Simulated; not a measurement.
# Li₂NH: electron bands

Li₂NH (space group R3m, No. 160), with a = 3.498 Å and c = 8.757 Å. The plot shows bands computed with PBEsol (a plane-wave cutoff of 420 eV and 9 × 9 × 9 k-points). Dots are the computed points. Zero is the top of the valence band.

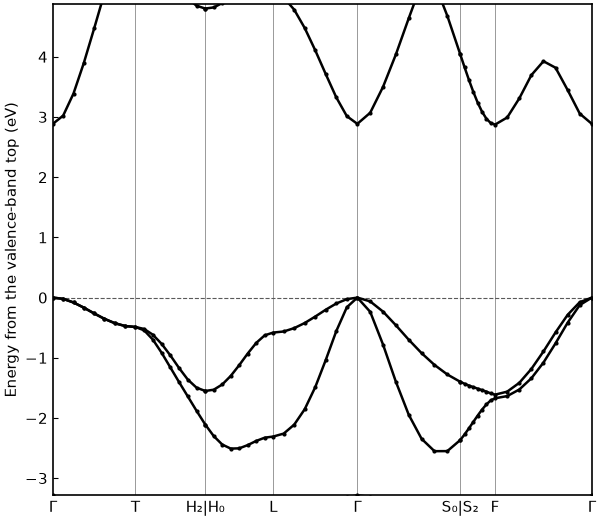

Along this path the valence-band top lies at Γ and the conduction-band bottom at F. That makes an indirect gap of 2.87 eV. Vertical transitions start at 2.89 eV, at Γ. Another minimum, at Γ, lies only 12 meV higher. The top valence bands (2 of them) reach down to −2.6 eV. Gaps from PBEsol tend to fall short of measured ones, often by a third or more. Whether Li₂NH takes this structure at room conditions isn't tested here.

| point | highest filled (eV) | lowest empty (eV) | difference (eV) |
| --- | --- | --- | --- |
| Γ | 0.00 | 2.89 | 2.89 |
| T | −0.49 | 6.23 | 6.72 |
| H₂ | −1.55 | 4.80 | 6.35 |
| H₀ | −1.55 | 4.80 | 6.35 |
| L | −0.58 | 5.05 | 5.63 |
| S₀ | −1.40 | 4.04 | 5.44 |
| S₂ | −1.40 | 4.04 | 5.44 |
| F | −1.61 | 2.87 | 4.49 |

Some of these levels lie outside the frame of the plot.

Measured cost of the runs behind these results (PBEsol+D3(BJ), Li2HN, 4 atoms, k-mesh 9×9×9, cutoff 420 eV), all on 2 threads of Arm Neoverse V2, shared host:

| run | dense mesh | wall time |
| --- | --- | --- |
| cell relaxation | – | 8.6 s |
| SCF, dense-mesh levels and bands, from a saved state | 18×18×18 | 9.4 s |
